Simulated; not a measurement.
# How the atoms sit in BiSe₂

BiSe₂, monoclinic, space group C2/m (No. 12); a = 16.660 Å, b = 4.130 Å, c = 11.844 Å and β = 128.0°. This is the relaxed structure, by PBEsol.

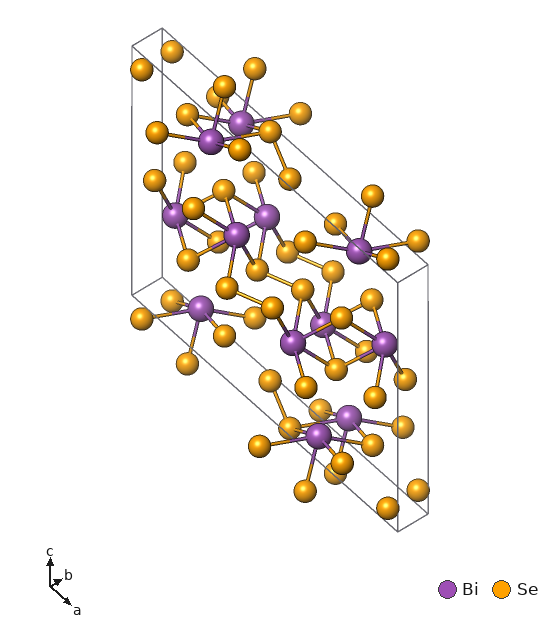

Thin lines mark the conventional cell. Atoms beyond the cell are drawn where they complete the neighbours of those inside.

Of the 8 Bi atoms in the cell, 4 have five Se neighbours, one at 2.75 Å and four at 2.91–3.00 Å, at the corners of a distorted square pyramid. The other 4 have five Se neighbours, one at 2.76 Å and four at 2.94–2.95 Å. The bonds drawn link the atoms into layers; none run from one layer to the next.

With 8 formula units in a cell of 641.8 Å³ the density is 7.60 g/cm³. The run says nothing on whether this crystal structure is the stable one.

Measured cost: 2.7 min on 4 threads of Intel Xeon Platinum 8488C (Sapphire Rapids), shared host (cell relaxation, PBEsol, BiSe2, 12 atoms, k-mesh 7×7×3, cutoff 420 eV).
